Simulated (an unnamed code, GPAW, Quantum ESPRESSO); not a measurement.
# Simulated XPS, UPS and emission spectra of Al2Cu, part 7 of 7

What would valence photoemission of Al2Cu look like, and what sets its shape?

unnamed code, Quantum ESPRESSO 7.5 and GPAW 26.7.0; DFT, LDA, plane-wave PAW, default files, scalar-relativistic (the session's first sound run).

So far. Step 5 (The same cell in Quantum ESPRESSO): The run ends at a pressure of -6.33 GPa, with forces up to 0.12 eV/Å. Step 8 (Quantum ESPRESSO: bands): Of the bands kept, 5 cross the Fermi level on this path.

## (9) The same cell in GPAW

This step: DFT, LDA, PAW datasets of GPAW, plane waves, scalar-relativistic (GPAW 26.7.0).

GPAW, with its own PAW datasets and plane waves, is a further check on the main run's cell.

Contents of run.py:

```python
import json
import numpy as np
from ase import Atoms
from ase.parallel import paropen
from gpaw import GPAW, PW, FermiDirac, Mixer, MixerDif, setup_paths

atoms = Atoms(['Cu', 'Cu', 'Al', 'Al', 'Al', 'Al'],
              cell=[[-3.0335, 3.0335, 2.4385], [3.0335, -3.0335, 2.4385], [3.0335, 3.0335, -2.4385]],
              scaled_positions=[[0.25, 0.25, 0.0], [0.75, 0.75, 0.0], [0.3419, 0.1581, 0.5], [0.8419, 0.3419, 0.1838], [0.6581, 0.8419, 0.5], [0.1581, 0.6581, 0.8162]],
              pbc=(True, True, True))
params = dict(mode=PW(420),
              xc='LDA',
              kpts={'size': (10, 10, 10), 'gamma': True},
              occupations=FermiDirac(0.05),
              nbands=-16,
              maxiter=200,
              txt='gs.txt')
atoms.calc = calc = GPAW(**params)
atoms.get_potential_energy()
ef = calc.get_fermi_level()
nk, ns = len(calc.get_ibz_k_points()), calc.get_number_of_spins()
out = dict(free=atoms.get_potential_energy(force_consistent=True), ef=ef, nel=calc.get_number_of_electrons(), cell=atoms.cell[:], frac=atoms.get_scaled_positions(wrap=False),
           eig=[[calc.get_eigenvalues(k, s) for k in range(nk)] for s in range(ns)], forces=atoms.get_forces(apply_constraint=False))
dense = calc.fixed_density(kpts={'size': (12, 12, 12), 'gamma': True}, txt='dos.txt')
out['eig_dense'] = [[dense.get_eigenvalues(k, s) for k in range(len(dense.get_ibz_k_points()))] for s in range(ns)]
dos = dense.dos(shift_fermi_level=False)
e = ef + np.arange(-36, 12, 0.05)
out['e'], out['dos'] = e - ef, dos.raw_dos(e, width=0.1)
kpts = [[0.0, 0.0, 0.0], [0.0, 0.0, 0.045455], [0.0, 0.0, 0.090909], [0.0, 0.0, 0.136364], ..., [0.0, 0.0, 0.0]]  # list cut here
bands = calc.fixed_density(kpts=kpts, symmetry='off', txt='bands.txt', convergence={'bands': -4})
out['band_e'] = [[bands.get_eigenvalues(k, s) for k in range(len(kpts))] for s in range(ns)]
with paropen('out.json', 'w') as f:
    json.dump(out, f, default=lambda a: a.tolist())
```

Started as:

```console
$ OMP_NUM_THREADS=1 mpirun -n 4 gpaw python run.py > run.log
```

Numbers of over 12 decimals in the logs are rounded to 6 here.

Output:

```text
__  _  _
 | _ |_)|_||  |
 |__||  | ||/\| - 26.7.0

units:  Angstrom and eV
cores:  4
OpenMP: True

Versions:

Paths:

Git-hashes:

OMP_NUM_THREADS: 1

Environment variables:
  GPAW_CPUPY:          False
  GPAW_DEBUG:          False
  GPAW_MPI_BACKEND:    cgpaw
  GPAW_MPI_OPTIONS:    None
  GPAW_NO_C_EXTENSION: False
  GPAW_NO_GPU_MPI:     False
  GPAW_TRACE:          False
  GPAW_USE_GPUS:       False

Input parameters:
  mode=PW(ecut=420.0),
  kpts=MonkhorstPack(size=(10, 10, 10), gamma=True),
  maxiter=200,
  nbands=-16,
  occupations=Occupations(name='fermi-dirac', width=0.05, fixmagmom=False),
  xc=XC(name='LDA')

Diagonalizing LCAO Hamiltonian
Converting LCAO to pw mode

         ACu
               Al

          Cu Al
                    Al

Atoms  # Å, Bohr magnetons
|   | symbol |         x |        y |         z |    initial magnetic moments |
|---|--------|-----------|----------|-----------|-----------------------------|
| 0 |     Cu |  0.000000 | 0.000000 |  1.219250 | ( 0.0000,  0.0000,  0.0000) |
| 1 |     Cu |  0.000000 | 0.000000 |  3.657750 | ( 0.0000,  0.0000,  0.0000) |
| 2 |     Al |  0.959193 | 2.074307 |  0.000000 | ( 0.0000,  0.0000,  0.0000) |
| 3 |     Al | -0.959193 | 2.074307 |  2.438500 | ( 0.0000,  0.0000,  0.0000) |
| 4 |     Al |  2.074307 | 0.959193 |  2.438500 | ( 0.0000,  0.0000,  0.0000) |
| 5 |     Al |  3.992693 | 0.959193 | -0.000000 | ( 0.0000,  0.0000,  0.0000) |

Unit cell  # Å
| periodic |         x |         y |         z |  lengths |     angles |
|----------|-----------|-----------|-----------|----------|------------|
|      yes | -3.033500 |  3.033500 |  2.438500 | 4.934625 | 104.134279 |
|      yes |  3.033500 | -3.033500 |  2.438500 | 4.934625 | 104.134279 |
|      yes |  3.033500 |  3.033500 | -2.438500 | 4.934625 | 120.771101 |

Number of symmetries: 8
Symmetry operations  # r_c * U_cc + t_c -> r_c
|   | kind |            matrix            |
|---|------|------------------------------|
| 0 |  C4  |  1, 1, 1,  0, 0,-1, -1, 0, 0 |
| 1 |  E   |  1, 0, 0,  0, 1, 0,  0, 0, 1 |
| 2 |  C2  |  0, 1, 0,  1, 0, 0, -1,-1,-1 |
| 3 |  S4  |  0, 0, 1, -1,-1,-1,  0, 1, 0 |
| 4 |  C4  |  0, 0,-1,  1, 1, 1,  0,-1, 0 |
| 5 |  σ   |  0,-1, 0, -1, 0, 0,  1, 1, 1 |
| 6 |  i   | -1, 0, 0,  0,-1, 0,  0, 0,-1 |
| 7 |  S4  | -1,-1,-1,  0, 0, 1,  1, 0, 0 |

BZ-sampling:
  Number of BZ points: 1000
  Number of IBZ points: 144

  Monkhorst-Pack size: [10, 10, 10]
  Monkhorst-Pack shift: [0.05, 0.05, 0.05]

K-points  # in reciprocal-cell coordinates
|     |                                coordinates |     weight |
|-----|--------------------------------------------|------------|
|   0 | (  0.00000000,   0.00000000,   0.00000000) | 0.00100000 |
|   1 | (  0.10000000,  -0.10000000,   0.00000000) | 0.00400000 |
|   2 | (  0.10000000,  -0.10000000,   0.10000000) | 0.00400000 |
|   3 | (  0.10000000,   0.00000000,   0.00000000) | 0.00800000 |
|   4 | (  0.10000000,   0.10000000,  -0.10000000) | 0.00200000 |
|   5 | (  0.20000000,  -0.20000000,  -0.10000000) | 0.00400000 |
|   6 | (  0.20000000,  -0.20000000,   0.00000000) | 0.00400000 |
|   7 | (  0.20000000,  -0.20000000,   0.10000000) | 0.00400000 |
|   8 | (  0.20000000,  -0.20000000,   0.20000000) | 0.00400000 |
|   9 | (  0.20000000,  -0.10000000,  -0.10000000) | 0.00800000 |
| ... |                                            |            |
| 143 | (  0.50000000,   0.50000000,   0.50000000) | 0.00100000 |

Plane wave coefficients: 1770
Cutoff: 420.0 eV

Spin-components: 1 (collinear spins)
Bands:           33
Projectors:      32
Spin-degeneracy: 2
Datatype:        complex128

  Storage: CPU
  Wave functions: 131_459_328 bytes (32_864_832 per core)
  Projectors: 103_574_016 bytes (25_893_504 per core)

Parallelization:
  kpt:    4
  domain: 1
  band:   1

Density:
  Valence electrons: 34.0
  Components: 1
  Grid points: [24 24 24]
  Charge: 0.0  # |e|

Potential:
  Grid points: [24 24 24]

species:
  Cu:
    name:    Copper
    Z:       29.0
    valence: 11
    core:    18
    charge:  0.0  # [|e|]
    file:    Cu.LDA.gz
    compensation charges:
      type: gauss
      rc: 0.33  # [Å]
      lmax: 2
    cutoffs:
      filter: 2.06  # [Å]
      core: 2.43  # [Å]
    projectors
    | kind |    occ | energy [eV] | rcut [Å] |
    |------|--------|-------------|----------|
    |   4s |  1.000 |      -4.857 |    1.164 |
    |   4p |  0.000 |      -0.783 |    1.164 |
    |   3d | 10.000 |      -5.324 |    1.058 |
    |    s |        |      22.354 |    1.164 |
    |    p |        |      26.429 |    1.164 |
    |    d |        |      21.887 |    1.058 |

    Using partial waves for Cu as LCAO basis

  Al:
    name:    Aluminium
    Z:       13.0
    valence: 3
    core:    10
    charge:  0.0  # [|e|]
    file:    Al.LDA.gz
    compensation charges:
      type: gauss
      rc: 0.34  # [Å]
      lmax: 2
    cutoffs:
      filter: 1.91  # [Å]
      core: 2.36  # [Å]
    projectors
    | kind |    occ | energy [eV] | rcut [Å] |
    |------|--------|-------------|----------|
    |   3s |  2.000 |      -7.830 |    1.085 |
    |   3p |  1.000 |      -2.783 |    1.085 |
    |    s |        |      19.382 |    1.085 |
    |    p |        |      24.428 |    1.085 |
    |    d |        |       0.000 |    1.085 |

    Using partial waves for Al as LCAO basis

Reference energy: -116215.879324  # eV

eigensolver:
  PPCG
  Converge bands: occupied
  niter=2

density mixing:
  MSR1-Mixer
  Pratt-step length: 0.05
  Maximum mixing coefficient: 0.75
  Old densities: 10
  SVD Regularization: 0.005
  Good broyden scale: 1.0
  Trust region scale: 1.0
  Backstep threshold: 4.0
  History deletion threshold: 6.0
  Fourier metric: weight=20.0, sigma=0.015

occupation numbers:
  Fermi-Dirac:
    width: 0.0500  # eV

poisson solver:
  ecut: 3360.0  # eV

xc functional:
  name: None

convergence criteria:
- Maximum [total energy] change in last 3 cyles: 0.0005 eV / valence electron
- Maximum integral of absolute [dens]ity change: 0.0001 electrons / valence electron
- Maximum integral of absolute [eigenst]ate change: 4e-08 eV^2 / valence electron
maximum number of iterations: 200

SCF iterations
|iter     |      energy | eigst |  dens |
|---------|-------------|-------|-------|
|iter:   1|  -32.412573 | +0.61 |       |
|iter:   2|  -28.612394 | -1.10 | -0.70 |
|iter:   3|  -27.206155 | -1.24 | -0.91 |
|iter:   4|  -26.991009 | -2.05 | -1.18 |
|iter:   5|  -26.922605 | -2.75 | -1.45 |
|iter:   6|  -26.904970 | -3.59 | -1.90 |
|iter:   7|  -26.902015 | -3.79 | -2.26 |
|iter:   8|  -26.901963c| -5.07 | -3.16 |
|iter:   9|  -26.901974c| -6.23 | -3.61 |
|iter:  10|  -26.901970c| -7.22 | -3.97 |
|iter:  11|  -26.901969c| -8.01c| -4.38c|

Converged in 11 steps
Energy contributions relative to reference atoms: (reference = -116215.879324)

Energy contributions:
  Kinetic:         -19.692071
  Coulomb:          19.657799
  Zero:              0.258667
  External:          0.000000
  Xc:              -27.118391
  Entropy:          -0.015943
  Spinorbit:         0.000000
  ----------------------------
  Free energy:     -26.909940
  Extrapolated:    -26.901969

dipole moment: (-13.467916, -13.467916, 10.826271)  # |e|*Ang

Fermi level: 7.158
Eigenvalues  # (at kpt = [0.000, 0.000, 0.000])
| band index |      eig [eV] | occ [0-2] |
|------------|---------------|-----------|
|          0 |        -3.528 |     2.000 |
|        ... |               |           |
|         11 |         4.278 |     2.000 |
|         12 |         4.278 |     2.000 |
|         13 |         5.174 |     2.000 |
|         14 |         5.847 |     2.000 |
|         15 |         6.034 |     2.000 |
|         16 |         6.034 |     2.000 |
|         17 |         6.380 |     2.000 |
|         18 |         6.722 |     2.000 |
|         19 |         7.265 |     0.210 |
|         20 |         8.577 |     0.000 |
|         21 |         8.577 |     0.000 |
|         22 |         8.789 |     0.000 |
|         23 |        12.384 |     0.000 |
|         24 |        12.384 |     0.000 |
|         25 |        12.971 |     0.000 |
|         26 |        13.284 |     0.000 |
|        ... |               |           |
|         32 |        20.491 |     0.000 |

No gap
No difference between direct/indirect transitions

Forces  # eV/Ang
|        x |        y |        z |
|----------|----------|----------|
| -0.00000 |  0.00000 | -0.00000 |  # Cu   0
| -0.00000 |  0.00000 |  0.00000 |  # Cu   1
|  0.08436 | -0.08436 |  0.00000 |  # Al   2
| -0.08436 | -0.08436 | -0.00000 |  # Al   3
| -0.08436 |  0.08436 |  0.00000 |  # Al   4
|  0.08436 |  0.08436 |  0.00000 |  # Al   5

  Forces:  0.244  #

Max RSS: 398.309  # MiB
```

This step gave:

```
free energy            : -26.91 eV
Fermi energy           : 7.158 eV
DOS at the Fermi level : 1.95 states/eV/cell
```

The electronic bands at the labelled points (eV, zero at the Fermi level; # counts the bands kept):

| point | #13 | #14 | #15 | #16 | #17 | #18 | #19 | #20 |
| --- | --- | --- | --- | --- | --- | --- | --- | --- |
| Γ | -2.88 | -1.98 | -1.31 | -1.12 | -1.12 | -0.78 | -0.44 | 0.11 |
| X | -2.78 | -2.71 | -1.41 | -1.24 | -1.03 | -0.65 | 0.78 | 1.21 |
| M | -3.34 | -3.22 | -3.22 | -1.81 | 2.52 | 2.98 | 2.98 | 3.37 |
| Γ | -2.88 | -1.98 | -1.31 | -1.12 | -1.12 | -0.78 | -0.44 | 0.11 |
| Z | -3.30 | -3.25 | -3.25 | -1.03 | 1.48 | 1.79 | 1.79 | 2.04 |
| jump to Z0 | -3.30 | -3.25 | -3.25 | -1.03 | 1.48 | 1.79 | 1.79 | 2.04 |
| M | -3.34 | -3.22 | -3.22 | -1.81 | 2.52 | 2.98 | 2.98 | 3.37 |
| jump to X | -2.78 | -2.71 | -1.41 | -1.24 | -1.03 | -0.65 | 0.78 | 1.21 |
| P | -3.73 | -3.73 | 0.40 | 0.40 | 0.79 | 0.79 | 1.89 | 1.89 |
| N | -3.07 | -3.07 | -2.58 | -2.58 | 0.23 | 0.23 | 4.02 | 4.02 |
| Γ | -2.88 | -1.98 | -1.31 | -1.12 | -1.12 | -0.78 | -0.44 | 0.11 |

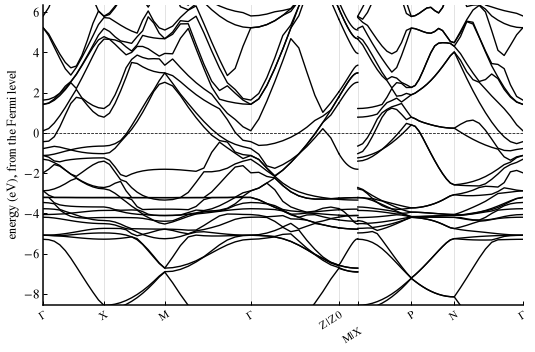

Electronic bands along the path.

The DOS has structure finer than the step of the table below, so its rows give means over 2 eV, whole bins alone (the curve runs from -11.8 to 7.2 eV). Peaks (eV: height): -4.0: 19.2, -3.3: 10.1.

The DOS by E, zero at the Fermi level; means over each step:

| E (eV) | DOS (states/eV/cell) |
| --- | --- |
| -10 | 0.459 |
| -8 | 1.10 |
| -6 | 2.56 |
| -4 | 9.37 |
| -2 | 2.34 |
| 0 | 2.03 |
| 2 | 2.26 |
| 4 | 2.63 |
| 6 | 2.82 |

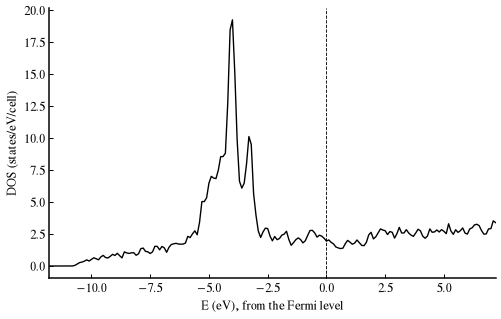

DOS, plotted against E.

## (10) The programs side by side

Each program ran the same cell and functional with its own potentials and basis. Levels are from each run's zero of energy.

| quantity | unnamed code | QE | GPAW |
| --- | --- | --- | --- |

## (11) Another try

In this try the input is made faulty on purpose, to show what that does.

This step: DFT, LDA, plane-wave PAW, default files, scalar-relativistic; changed: hamiltonian.hubbard = {"sites": [{"species": "Cu", "l": "d", "u_eff": -5.0}]}, scf.max_iter = 80 (unnamed code).

Contents of input.yaml:

```yaml
crystal:
  lattice:
    - [-3.0335, 3.0335, 2.4385]
    - [3.0335, -3.0335, 2.4385]
    - [3.0335, 3.0335, -2.4385]
  atoms:
    - { symbol: Cu, position: [0.25, 0.25, 0.0] }
    - { symbol: Cu, position: [0.75, 0.75, 0.0] }
    - { symbol: Al, position: [0.3419, 0.1581, 0.5] }
    - { symbol: Al, position: [0.8419, 0.3419, 0.1838] }
    - { symbol: Al, position: [0.6581, 0.8419, 0.5] }
    - { symbol: Al, position: [0.1581, 0.6581, 0.8162] }
kpoints:
  mp_grid: { grid: [10, 10, 10] }
scf:
  occupations: { method: fermi_dirac, width: 0.05 }
  n_extra_bands: 16
  max_iter: 80
hamiltonian:
  xc: lda
  pseudopotentials: { kind: paw }
  hubbard: { sites: [{ species: Cu, l: d, u_eff: -5.0 }] }
output:
  forces: true
  stress: true
  dos:
    projected: true
    de: 0.05
    e_range: [-36, 12]
    nscf_kmesh: { grid: [16, 16, 16] }
```

Started as:

```console
$ dft run input.yaml --threads 4 --pin off --max-ram 12288MiB --backend cpu --events-out ev --progress --plain --runs-dir out
```

Output:

```text
Cu: projections on atomic orbitals take those of the free atom [Ne] 3s2 3p6 3d10 4s1, of charge +0.00 (hamiltonian.pseudopotentials.projection_atoms); the dataset's partial waves leave at most 2.0e-6 of an orbital's norm unspanned inside its sphere
Al: projections on atomic orbitals take those of the free atom [Ne] 3s2 3p1, of charge +0.00 (hamiltonian.pseudopotentials.projection_atoms); the dataset's partial waves leave at most 3.3e-8 of an orbital's norm unspanned inside its sphere
[...]
Crystal: 6 atoms, lattice volume = 89.758 Å³
Basis set: ecut = 420 eV, 1729 PW (Γ)
Bands: 41, of which v1, the nominal top of the filled ones, is band 25 counted from 1 (24 counted from 0)
Symmetry: 16 space group operations
[...]
k-points: 102 of 1000
[...]
SCF iter   1: F=—  HF=-15183.161123 eV  |F-HF|=—  |Δ(HF+E_count)|=         —  Δρ=6.20e-1  dr2=2.82e2  ethr=3.10e-3  ⟨swp⟩=6.8  Hψ=20495  notcnv=0  defer=277
[...]
SCF iter  12: F=-15165.696411 eV  HF=-15165.696411 eV  |F-HF|=2.02e-8  |Δ(HF+E_count)|=   1.61e-7  Δρ=5.05e-6  dr2=2.19e-8  ethr=2.00e-10  ⟨swp⟩=9.9  Hψ=23105  notcnv=0
SCF 1 converged in 12 iterations: F = -15165.696411 eV  dr2 = 2.19e-8
[...]
SCF converged after 12 iterations
Free energy (F): -15165.696411 eV
[...]
Internal energy: -15165.678731 eV  (E = F + TS)
E sigma→0 (E₀):  -15165.687571 eV
Entropy (-TS):   -0.017680 eV (-2.947 meV/atom)
Fermi energy:    10.173487 eV
[...]
--- Forces (eV/Å), atoms counted from 1 ---
  atom   1  Cu    -0.00000000     0.00000000     0.00000000
  atom   2  Cu    -0.00000000     0.00000000     0.00000000
  atom   3  Al     0.08251690    -0.08251690     0.00000000
  atom   4  Al    -0.08251690    -0.08251690     0.00000000
  atom   5  Al    -0.08251690     0.08251690    -0.00000000
  atom   6  Al     0.08251690     0.08251690     0.00000000
  max |Σ_I F_I| component: 4.16e-17 eV/Å
--- Stress (GPa, compression-positive) ---
       -6.708527       0.000000       0.000000
        0.000000      -6.708527       0.000000
        0.000000      -0.000000      -7.028506
  P = ⅓ Tr σ = -6.8152 GPa (-68.152 kbar)
--- Band table (eV; the first three rows and the last of 102) ---
  k-point 0: bands = [... 21 lower, 8.2258, 8.5486, 8.9202, 8.9202, 9.5253, 9.8321, 10.3463, 11.5486, ... 12 higher]
  k-point 1: bands = [... 21 lower, 8.3849, 8.6549, 8.6736, 9.1448, 9.5174, 10.1515, 10.7363, 11.7068, ... 12 higher]
  k-point 2: bands = [... 21 lower, 8.2218, 8.2676, 8.9104, 9.4261, 9.4898, 11.2432, 11.5710, 12.2073, ... 12 higher]
  k-point 101: bands = [... 21 lower, 8.2137, 8.2137, 9.1908, 12.5146, 12.9705, 12.9705, 13.4473, 14.0346, ... 12 higher]
Occupation matrices written to <dir>
```

The job ended after 13 s (4 threads; peak memory 1.3 GiB).

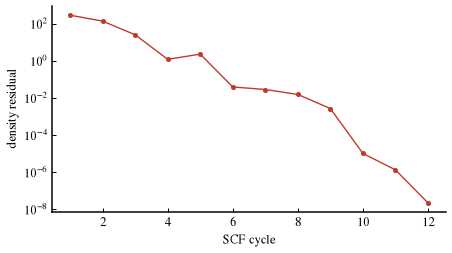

Residual by cycle in this run.

The run finished. A setting was moved off its sound value on purpose, so it serves as a test and not as the result.

The fault put into the input: an enormous or negative U (hamiltonian.hubbard).

Side by side:

| quantity | this run | sound run | difference |
| --- | --- | --- | --- |
| smearing term TS (eV) | 0.017680 | 0.015990 | 0.00169 |
| Fermi energy (eV) | 10.173 | 10.027 | 0.146 |
| gap by band count (eV) | -3.9532 | -4.3110 | 0.358 |
| pressure (GPa) | -6.8152 | -6.4568 | -0.358 |
| share of occupied states in no projected shell (of the occupied states in the window) | 0.0107 | 0.0098 | 9.0e-4 |
| DOS at the Fermi level (states/eV/cell) | 2.2359 | 2.0243 | 0.212 |

The two runs differ clearly in the gap by band count: -3.95 eV against -4.31 eV.

## (12) What came out

```
least gap on the mesh and the path                           : under 0.05 eV or none
strongest listed peak within 13 eV of the zero, at 1486.7 eV : 4.0 eV binding, mostly Cu 3d
strongest listed peak within 13 eV of the zero, at 21.2 eV   : 4.0 eV binding, mostly Cu 3d
Cu 3d centre of the filled part                              : -4.00 eV (9.7 states an atom)
LDA (12 s on 4 threads)                                      : no clear gap, highest Al Kα peak within 13 eV at 4.0 eV (Cu 3d)
PBEsol (11 s on 4 threads)                                   : no clear gap, highest Al Kα peak within 13 eV at 4.0 eV (Cu 3d)
coarse-dos (3.9 s on 4 threads)                              : no clear gap, highest Al Kα peak within 13 eV at 4.0 eV (Cu 3d)
qe                                                           : no clear gap, highest Al Kα peak within 13 eV at 4.0 eV (Cu 3d)
```

**Reading.** Al2Cu is without a gap at the base level, and its valence spectrum changes with photon energy as the shells' cross sections do. At 21.2 eV the valence spectrum has its highest listed peaks within 10.8 eV at 3.3 eV (Cu 3d) and 4.0 eV (Cu 3d). At 1486.7 eV the valence spectrum has its highest listed peaks within 11.8 eV at 3.3 eV (Cu 3d) and 4.0 eV (Cu 3d). The shell named is the one with most of the intensity, cross sections included, not always the one with most states there. In the main run, from 1486.7 eV towards hard X-rays the Al 3s share grows by 26 points, as its cross section falls more slowly with photon energy than those of the shells it gains on. At 21.2 eV the area is led by Cu 3d (87 %), at 5414.7 eV by Cu 3d (43 %). Kohn–Sham levels aren't quasiparticle energies, so peak positions are approximate. Semilocal functionals underbind filled localised shells, so the Cu 3d peak should lie deeper in a measurement, and spin–orbit coupling splits d and f lines of heavy atoms. Each run has its own recipe for the spectra (widths, photon energies, in some runs the light), so peak heights and places can differ between runs for that reason too.

[Logs are printed without paths, hosts, clocks, repeated set-up lines and the standing remarks that a program may print on its own settings, such as how far it seeks lower states.]

[Hosts, paths, dates, database ids (printed as entryN), source tags and the programs' standing remarks are cut or masked in the printed files.]

[Maps of the electrostatic potential energy from the unnamed code leave out the sawtooth potential of an applied field or a dipole correction, so their vacuum need not be flat; work functions include it.]

[Peak lists hold at most the 14 tallest peaks of each spectrum; further lines can be left out.]
